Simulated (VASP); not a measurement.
# Mesh, vacuum, cutoff and functional for a few sheets of PtSe2, part 4 of 5

How far does the level below the vacuum of a few sheets of PtSe2 depend on the numerical settings, and how far on the functional?

VASP 6.6.1, plane waves and PAW; the level of theory is named at each step.

So far, highest filled level below the vacuum (eV): step 2 (the base run) 4.89; step 3 (another mesh, mesh points along a 3, k-mesh 3×3×1) 5.07; step 11 (a lower cutoff, ENCUT 210) 4.89.

**12. A lower cutoff, ENCUT 280**

Level of this step: PBEsol; plane waves and PAW (Se, Pt) (VASP).

The input, INCAR:

```
SYSTEM = PtSe2
PREC = Normal
ENCUT = 280
EDIFF = 1E-06
NELM = 120
ISMEAR = 0
SIGMA = 0.05
LREAL = .FALSE.
ALGO = Normal
GGA = PS
NBANDS = 28
LASPH = .TRUE.
LORBIT = 11
LWAVE = .FALSE.
LCHARG = .FALSE.
KPAR = 4
IDIPOL = 3
LDIPOL = .TRUE.
DIPOL = 0.5 0.5 0.5
LVHAR = .TRUE.
LVACPOTAV = .TRUE.
```

The input, POSCAR:

```
PtSe2
1.0
    3.7240000000      0.0000000000      0.0000000000
   -1.8620000000      3.2250786040      0.0000000000
    0.0000000000      0.0000000000     22.5930000000
Se Pt
4 2
Direct
    0.3333333330      0.6666666670      0.6680387730
    0.6666666670      0.3333333330      0.5560129240
    0.3333333330      0.6666666670      0.4439870760
    0.6666666670      0.3333333330      0.3319612270
    0.0000000000      0.0000000000      0.6120258490
    0.0000000000      0.0000000000      0.3879741510
```

The input, KPOINTS:

```
Automatic mesh
0
Gamma
9 9 1
0 0 0
```

PAW data sets: Se and Pt (PBE family, release 64).

The run is started by

```sh
$ mpirun -np 4 vasp_std
```

Output:

```text
[... set-up lines as in an earlier step ...]
 entering main loop
       N       E                     dE             d eps       ncg     rms          rms(c)
DAV:   1     0.254055650670E+03    0.25406E+03   -0.12626E+04   672   0.777E+02
DAV:   2    -0.998585285012E+01   -0.26404E+03   -0.25552E+03   932   0.199E+02
DAV:   3    -0.329131552072E+02   -0.22927E+02   -0.22517E+02   800   0.654E+01
DAV:   4    -0.334603159514E+02   -0.54716E+00   -0.54460E+00   844   0.107E+01
[...]
DAV:  22    -0.316731205086E+02   -0.17889E-05   -0.10462E-07   448   0.118E-03    0.781E-04
DAV:  23    -0.316731223138E+02   -0.18052E-05   -0.30613E-08   424   0.660E-04    0.761E-04
DAV:  24    -0.316731230861E+02   -0.77230E-06   -0.22280E-08   416   0.568E-04
 [... a notice as in an earlier step ...]

   1 F= -.31673123E+02 E0= -.31673123E+02  d E =-.639146E-09
```

The job ended after 14 s (4 MPI ranks of Intel Xeon Platinum 8259CL at 2.50GHz (Skylake/Cascade Lake), shared host; peak memory 0.68 GiB; 52 s of CPU time).

Parts of OUTCAR (step 12):

```text
  Total        0.9256876      0.9256876      1.0097636      0.0000000      0.0000000      0.0000000
  in kB        5.4657675      5.4657675      5.9621986      0.0000000      0.0000000      0.0000000
  external PRESSURE =       5.6312445 kB  Pullay stress =       0.0000000 kB

 POSITION                                       TOTAL-FORCE (eV/Angst)
 -----------------------------------------------------------------------------------
     -0.00000      2.15005     15.09300        -0.000000      0.000000      0.312161
      1.86200      1.07503     12.56200         0.000000      0.000000     -0.153745
     -0.00000      2.15005     10.03100        -0.000000      0.000000      0.153745
      1.86200      1.07503      7.50000         0.000000      0.000000     -0.312161
      0.00000      0.00000     13.82750        -0.000000      0.000000     -0.178793
      0.00000      0.00000      8.76550        -0.000000     -0.000000      0.178793
 -----------------------------------------------------------------------------------
    total drift:                               -0.000000     -0.000000      0.000000

  FREE ENERGIE OF THE ION-ELECTRON SYSTEM (eV)
  ---------------------------------------------------
  free  energy   TOTEN  =       -31.6731230861 eV

  energy  without entropy=      -31.6731230855  energy(sigma->0) =      -31.67312309

[... 1 part as in an earlier step ...]

[... 2 further parts left out ...]
[key lines of the parts left out:]
E-fermi :   0.2901
```

This step gave:

* electronic cycles: 24
* free energy (TOTEN): -31.67 eV
* Fermi energy: 0.2901 eV
* vacuum levels: 4.975, 4.975 eV
* ionisation potentials of the upper and lower face: 4.883, 4.883 eV
* electron affinities of the upper and lower face: 4.487, 4.487 eV
* highest filled level below the vacuum: 4.883 eV
* gap on the k-mesh: 0.3961 eV
* least direct gap on the k-mesh: 0.8635 eV

Against the base run its depth below the vacuum changes by -0.00 eV and the energy by -3.7 meV an atom.

**13. Another smearing width, SIGMA 0.02**

The width trades sharpness at the Fermi level against the mesh needed.

INCAR: that of step 12 with these lines changed.

```diff
@@ -2,3 +2,3 @@
 PREC = Normal
-ENCUT = 280
+ENCUT = 350
 EDIFF = 1E-06
@@ -6,3 +6,3 @@
 ISMEAR = 0
-SIGMA = 0.05
+SIGMA = 0.02
 LREAL = .FALSE.
```

POSCAR is that of step 12.

KPOINTS is that of step 12.

The run is started by

```sh
$ mpirun -np 4 vasp_std
```

Output:

```text
[... set-up lines as in an earlier step ...]
 entering main loop
       N       E                     dE             d eps       ncg     rms          rms(c)
DAV:   1     0.277211506723E+03    0.27721E+03   -0.14322E+04   672   0.931E+02
DAV:   2    -0.691811760638E+01   -0.28413E+03   -0.27488E+03   936   0.212E+02
DAV:   3    -0.328032169933E+02   -0.25885E+02   -0.25439E+02   812   0.705E+01
[... 2 cycles as in an earlier step ...]
DAV:   6    -0.320615188417E+02    0.14037E+01   -0.99972E+00   752   0.247E+01    0.104E+01
DAV:   7    -0.317742021501E+02    0.28732E+00   -0.29095E+00   728   0.141E+01    0.445E+00
DAV:   8    -0.316598871971E+02    0.11431E+00   -0.24899E-01   740   0.397E+00    0.110E+00
DAV:   9    -0.316502378286E+02    0.96494E-02   -0.65990E-02   764   0.183E+00    0.290E-01
[...]
DAV:  22    -0.316508812241E+02   -0.27943E-05   -0.14074E-07   484   0.115E-03    0.345E-04
DAV:  23    -0.316508841404E+02   -0.29164E-05   -0.50758E-08   436   0.782E-04    0.314E-04
DAV:  24    -0.316508849796E+02   -0.83920E-06   -0.27037E-08   424   0.654E-04
 [... a notice as in an earlier step ...]

   1 F= -.31650885E+02 E0= -.31650885E+02  d E =-.657881E-18
```

It took 18 s on 4 MPI ranks; peak memory 0.81 GiB.

OUTCAR, selected parts (step 13):

```text
  Total        0.8522963      0.8522963      0.9135289     -0.0000000      0.0000000      0.0000000
  in kB        5.0324251      5.0324251      5.3939758     -0.0000000      0.0000000      0.0000000
  external PRESSURE =       5.1529420 kB  Pullay stress =       0.0000000 kB

 POSITION                                       TOTAL-FORCE (eV/Angst)
 -----------------------------------------------------------------------------------
     -0.00000      2.15005     15.09300        -0.000000      0.000000      0.313911
      1.86200      1.07503     12.56200         0.000000      0.000000     -0.155275
     -0.00000      2.15005     10.03100        -0.000000      0.000000      0.155275
      1.86200      1.07503      7.50000         0.000000     -0.000000     -0.313911
      0.00000      0.00000     13.82750         0.000000      0.000000     -0.180337
      0.00000      0.00000      8.76550         0.000000      0.000000      0.180337
 -----------------------------------------------------------------------------------
    total drift:                               -0.000000      0.000000      0.000000

  FREE ENERGIE OF THE ION-ELECTRON SYSTEM (eV)
  ---------------------------------------------------
  free  energy   TOTEN  =       -31.6508849796 eV

  energy  without entropy=      -31.6508849796  energy(sigma->0) =      -31.65088498

[... 2 parts as in an earlier step ...]

[... 1 further part left out ...]
[key lines of the parts left out:]
E-fermi :   0.2097
```

This step gave:

| Quantity | Value |
| --- | --- |
| free energy (TOTEN) | -31.65 eV |
| Fermi energy | 0.2097 eV |
| vacuum levels | 4.978, 4.978 eV |
| ionisation potentials of the upper and lower face | 4.886, 4.886 eV |
| electron affinities of the upper and lower face | 4.492, 4.492 eV |
| highest filled level below the vacuum | 4.886 eV |
| gap on the k-mesh | 0.3944 eV |
| least direct gap on the k-mesh | 0.8621 eV |

Against the base run its depth below the vacuum changes by +0.00 eV and the energy by +0.0 meV an atom.

**14. Another smearing width, SIGMA 0.4**

INCAR: that of step 13 with these lines changed.

```diff
@@ -6,3 +6,3 @@
 ISMEAR = 0
-SIGMA = 0.02
+SIGMA = 0.4
 LREAL = .FALSE.
```

POSCAR is that of step 13.

KPOINTS is that of step 13.

The run is started by

```sh
$ mpirun -np 4 vasp_std
```

Output:

```text
[... set-up lines as in an earlier step ...]
 entering main loop
       N       E                     dE             d eps       ncg     rms          rms(c)
DAV:   1     0.277141915417E+03    0.27714E+03   -0.14322E+04   672   0.931E+02
DAV:   2    -0.697548388812E+01   -0.28412E+03   -0.27481E+03   936   0.212E+02
DAV:   3    -0.328064311899E+02   -0.25831E+02   -0.25298E+02   812   0.704E+01
DAV:   4    -0.334558139001E+02   -0.64938E+00   -0.64525E+00   876   0.117E+01
[...]
DAV:  22    -0.316746953725E+02   -0.19495E-05   -0.18377E-07   436   0.199E-03    0.270E-04
DAV:  23    -0.316746975134E+02   -0.21409E-05   -0.85011E-08   424   0.110E-03    0.450E-04
DAV:  24    -0.316746981960E+02   -0.68258E-06   -0.29910E-08   420   0.737E-04
 [... a notice as in an earlier step ...]

   1 F= -.31674698E+02 E0= -.31639113E+02  d E =-.711704E-01
```

Wall time 19 s (4 MPI ranks); peak memory 0.83 GiB; 72 s of CPU time.

Parts of OUTCAR (step 14):

```text
  Total        0.9104469      0.9104469      0.8462042     -0.0000000      0.0000000      0.0000000
  in kB        5.3757779      5.3757779      4.9964536     -0.0000000      0.0000000      0.0000000
  external PRESSURE =       5.2493364 kB  Pullay stress =       0.0000000 kB

 POSITION                                       TOTAL-FORCE (eV/Angst)
 -----------------------------------------------------------------------------------
     -0.00000      2.15005     15.09300         0.000000      0.000000      0.343937
      1.86200      1.07503     12.56200         0.000000      0.000000     -0.179390
     -0.00000      2.15005     10.03100        -0.000000      0.000000      0.179390
      1.86200      1.07503      7.50000        -0.000000     -0.000000     -0.343937
      0.00000      0.00000     13.82750         0.000000      0.000000     -0.226754
      0.00000      0.00000      8.76550        -0.000000      0.000000      0.226754
 -----------------------------------------------------------------------------------
    total drift:                               -0.000000      0.000000      0.000000

  FREE ENERGIE OF THE ION-ELECTRON SYSTEM (eV)
  ---------------------------------------------------
  free  energy   TOTEN  =       -31.6746981960 eV

  energy  without entropy=      -31.6035277828  energy(sigma->0) =      -31.63911299

[... 2 parts as in an earlier step ...]

[... 1 further part left out ...]
[key lines of the parts left out:]
E-fermi :   0.1625
```

The gap is under twice the smearing width, so the edge states are partly filled and the run can't tell a small gap from a semimetal.

Numbers from this step:

* free energy (TOTEN): -31.67 eV
* energy at zero smearing: -31.64 eV
* Fermi energy: 0.1625 eV
* vacuum levels: 4.983, 4.983 eV
* ionisation potentials of the upper and lower face: 4.910, 4.910 eV
* electron affinities of the upper and lower face: 4.499, 4.499 eV
* highest filled level below the vacuum: 4.910 eV
* gap on the k-mesh: 0.4104 eV
* least direct gap on the k-mesh: 0.8726 eV

Against the base run its depth below the vacuum changes by +0.02 eV and the energy by +2.0 meV an atom.

**15. Another level, functional LDA, disp none**

This step: LDA; plane waves and PAW (Se, Pt) (VASP 6.6.1).

Beside the numerical settings stands the choice of exchange and correlation.

INCAR: that of step 14 with these lines changed.

```diff
@@ -6,6 +6,6 @@
 ISMEAR = 0
-SIGMA = 0.4
+SIGMA = 0.05
 LREAL = .FALSE.
 ALGO = Normal
-GGA = PS
+GGA = CA
 NBANDS = 28
```

POSCAR is that of step 14.

KPOINTS is that of step 14.

The run is started by

```sh
$ mpirun -np 4 vasp_std
```

Output:

```text
[banner, memory and clock lines left out]
running    4 mpi-ranks, on    1 nodes
 distrk:  each k-point on    1 cores,    4 groups
 distr:  one band on    1 cores,    1 groups

 POSCAR found type information on POSCAR SePt
 POSCAR found :  2 types and       6 ions
 [... a notice as in an earlier step ...]

 LDA part: xc-table for (Slater(with rela. corr.)+CA(PZ))
 , standard interpolation
 POSCAR, INCAR and KPOINTS ok, starting setup
 FFT: planning ... GRIDC
 FFT: planning ... GRID_SOFT
 FFT: planning ... GRID
 WAVECAR not read
 entering main loop
       N       E                     dE             d eps       ncg     rms          rms(c)
DAV:   1     0.275728803068E+03    0.27573E+03   -0.14327E+04   672   0.931E+02
DAV:   2    -0.925453793861E+01   -0.28498E+03   -0.27577E+03   936   0.212E+02
DAV:   3    -0.354950942613E+02   -0.26241E+02   -0.25795E+02   820   0.711E+01
DAV:   4    -0.361277748758E+02   -0.63268E+00   -0.62867E+00   860   0.117E+01
DAV:   5    -0.361412233338E+02   -0.13448E-01   -0.13431E-01   856   0.163E+00    0.194E+01
DAV:   6    -0.344618120780E+02    0.16794E+01   -0.11923E+01   752   0.268E+01    0.101E+01
DAV:   7    -0.340972159030E+02    0.36460E+00   -0.34140E+00   724   0.153E+01    0.444E+00
DAV:   8    -0.339727636570E+02    0.12445E+00   -0.28296E-01   756   0.409E+00    0.123E+00
DAV:   9    -0.339600451212E+02    0.12719E-01   -0.70956E-02   760   0.192E+00    0.294E-01
DAV:  10    -0.339604402325E+02   -0.39511E-03   -0.51438E-03   780   0.401E-01    0.260E-01
DAV:  11    -0.339606995994E+02   -0.25937E-03   -0.56086E-04   812   0.162E-01    0.211E-01
DAV:  12    -0.339609092652E+02   -0.20967E-03   -0.16993E-03   760   0.254E-01    0.226E-01
DAV:  13    -0.339606818922E+02    0.22737E-03   -0.19329E-04   724   0.679E-02    0.155E-01
DAV:  14    -0.339605457822E+02    0.13611E-03   -0.22709E-04   748   0.573E-02    0.685E-02
DAV:  15    -0.339605393681E+02    0.64141E-05   -0.11743E-05   844   0.150E-02    0.469E-02
DAV:  16    -0.339605352861E+02    0.40820E-05   -0.21589E-05   704   0.174E-02    0.175E-02
DAV:  17    -0.339605447207E+02   -0.94346E-05   -0.21896E-05   712   0.170E-02    0.115E-02
DAV:  18    -0.339605505434E+02   -0.58227E-05   -0.96982E-07   544   0.461E-03    0.126E-02
DAV:  19    -0.339605535455E+02   -0.30021E-05   -0.32054E-06   604   0.720E-03    0.128E-03
DAV:  20    -0.339605553457E+02   -0.18002E-05   -0.10150E-06   468   0.451E-03    0.548E-03
DAV:  21    -0.339605566841E+02   -0.13384E-05   -0.44394E-07   460   0.304E-03    0.146E-03
DAV:  22    -0.339605574977E+02   -0.81359E-06   -0.39698E-07   448   0.242E-03
 [... a notice as in an earlier step ...]

   1 F= -.33960557E+02 E0= -.33960557E+02  d E =-.398075E-08
```

Elapsed: 15 s, on 4 MPI ranks; peak memory 0.72 GiB; 55 s of CPU time.

Parts of OUTCAR (step 15):

```text
   NELECT =      44.0000    total number of electrons

 E-fermi :   0.0971

 k-point     1 :       0.0000    0.0000    0.0000
  band No.  band energies     occupation
    ...
     18      -1.2366      2.00000
     19      -1.2366      2.00000
     20      -1.0054      2.00000
     21      -1.0054      2.00000
     22      -0.4153      2.00000
     23       1.8299      0.00000
     24       1.8299      0.00000
     25       2.2461      0.00000
     26       2.2461      0.00000
     27       3.7543      0.00000
    ...

  Total       -0.6189822     -0.6189822     -0.1810667      0.0000000     -0.0000000     -0.0000000
  in kB       -3.6548102     -3.6548102     -1.0691171      0.0000000     -0.0000000     -0.0000000
  external PRESSURE =      -2.7929125 kB  Pullay stress =       0.0000000 kB

 POSITION                                       TOTAL-FORCE (eV/Angst)
 -----------------------------------------------------------------------------------
     -0.00000      2.15005     15.09300         0.000000      0.000000      0.152649
      1.86200      1.07503     12.56200        -0.000000      0.000000     -0.083103
     -0.00000      2.15005     10.03100        -0.000000     -0.000000      0.083103
      1.86200      1.07503      7.50000        -0.000000     -0.000000     -0.152649
      0.00000      0.00000     13.82750         0.000000     -0.000000     -0.190622
      0.00000      0.00000      8.76550        -0.000000      0.000000      0.190622
 -----------------------------------------------------------------------------------
    total drift:                               -0.000000      0.000000      0.000000

  FREE ENERGIE OF THE ION-ELECTRON SYSTEM (eV)
  ---------------------------------------------------
  free  energy   TOTEN  =       -33.9605574977 eV

  energy  without entropy=      -33.9605574937  energy(sigma->0) =      -33.96055750

 vacuum level on the upper side and lower side of the slab         5.010         5.010

[... 9 parts as in an earlier step ...]

[... 9 further parts left out ...]
```

The PAW data sets were made with PBE, though LDA sets exist; this is a small mismatch.

Numbers from this step:

```
electronic cycles                                 : 22
free energy (TOTEN)                               : -33.96 eV
Fermi energy                                      : 0.0971 eV
vacuum levels                                     : 5.01, 5.01 eV
ionisation potentials of the upper and lower face : 5.099, 5.099 eV
electron affinities of the upper and lower face   : 4.727, 4.727 eV
highest filled level below the vacuum             : 5.099 eV
gap on the k-mesh                                 : 0.3723 eV
least direct gap on the k-mesh                    : 0.8387 eV
```

Force by atom:

```tsv
atom	x (eV/Å)	y (eV/Å)	z (eV/Å)	size
Se1	0.000	0.000	0.153	0.153
Se2	0.000	0.000	-0.083	0.083
Se3	0.000	0.000	0.083	0.083
Se4	0.000	0.000	-0.153	0.153
Pt5	0.000	0.000	-0.191	0.191
Pt6	0.000	0.000	0.191	0.191
```

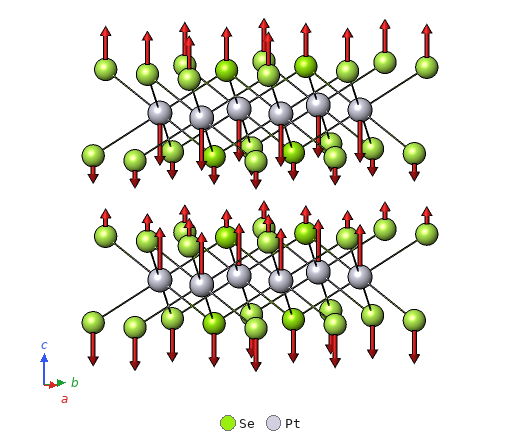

Force as arrows, the longest 0.191 eV/Å. 1×2×1 cells are drawn. Some periodic images of atoms are drawn too.

Against the base run its depth below the vacuum changes by +0.21 eV.

**16. Another level, functional PBE, disp none**

This step: PBE; plane waves and PAW (Se, Pt) (VASP 6.6.1).

INCAR: that of step 15 with these lines changed.

```diff
@@ -9,3 +9,3 @@
 ALGO = Normal
-GGA = CA
+GGA = PE
 NBANDS = 28
```

POSCAR is that of step 15.

KPOINTS is that of step 15.

The run is started by

```sh
$ mpirun -np 4 vasp_std
```

Output:

```text
[banner, memory and clock lines left out]
running    4 mpi-ranks, on    1 nodes
[...]
LDA part: xc-table for (Slater+PW92), standard interpolation
 POSCAR, INCAR and KPOINTS ok, starting setup
[...]
entering main loop
       N       E                     dE             d eps       ncg     rms          rms(c)
DAV:   1     0.279603726309E+03    0.27960E+03   -0.14310E+04   672   0.931E+02
DAV:   2    -0.378254697324E+01   -0.28339E+03   -0.27372E+03   936   0.211E+02
DAV:   3    -0.294693985664E+02   -0.25687E+02   -0.25259E+02   828   0.702E+01
DAV:   4    -0.300818483550E+02   -0.61245E+00   -0.60832E+00   876   0.114E+01
[...]
DAV:  22    -0.284354416306E+02   -0.12681E-05   -0.53072E-07   460   0.276E-03    0.286E-03
DAV:  23    -0.284354427415E+02   -0.11109E-05   -0.22625E-07   424   0.222E-03    0.657E-04
DAV:  24    -0.284354433530E+02   -0.61155E-06   -0.36064E-08   412   0.843E-04
 [... a notice as in an earlier step ...]

   1 F= -.28435443E+02 E0= -.28435443E+02  d E =-.219725E-10
```

The job ended after 19 s (4 MPI ranks; peak memory 0.81 GiB; 70 s of CPU time).

Parts of OUTCAR (step 16):

```text
  Total        4.7094321      4.7094321      3.8900864      0.0000000      0.0000000      0.0000000
  in kB       27.8070710     27.8070710     22.9692040      0.0000000      0.0000000      0.0000000
  external PRESSURE =      26.1944487 kB  Pullay stress =       0.0000000 kB

 POSITION                                       TOTAL-FORCE (eV/Angst)
 -----------------------------------------------------------------------------------
     -0.00000      2.15005     15.09300         0.000000      0.000000      0.772597
      1.86200      1.07503     12.56200         0.000000      0.000000     -0.411012
     -0.00000      2.15005     10.03100        -0.000000     -0.000000      0.411012
      1.86200      1.07503      7.50000        -0.000000     -0.000000     -0.772597
      0.00000      0.00000     13.82750         0.000000      0.000000     -0.152118
      0.00000      0.00000      8.76550        -0.000000     -0.000000      0.152118
 -----------------------------------------------------------------------------------
    total drift:                               -0.000000      0.000000      0.000000

  FREE ENERGIE OF THE ION-ELECTRON SYSTEM (eV)
  ---------------------------------------------------
  free  energy   TOTEN  =       -28.4354433530 eV

  energy  without entropy=      -28.4354433530  energy(sigma->0) =      -28.43544335

[... 2 parts as in an earlier step ...]

[... 1 further part left out ...]
[key lines of the parts left out:]
E-fermi :   0.3774
```

Against the base run its depth below the vacuum changes by -0.03 eV.

(Continued in part 5 of 5.)

[Lines on the potential files, build, host, timing and source positions are cut from VASP's logs without a mark.]

[Logs are printed without paths, hosts, clocks, repeated set-up lines and the standing remarks that a program may print on its own settings, such as how far it seeks lower states.]

[Hosts, paths, dates, database ids (printed as entryN), source tags and the programs' standing remarks are cut or masked in the printed files.]

[Runs that stopped without an error message from VASP are left out.]

[In band tables of VASP the shares of atoms and orbitals are scaled to a sum of 1 inside the atoms' spheres.]
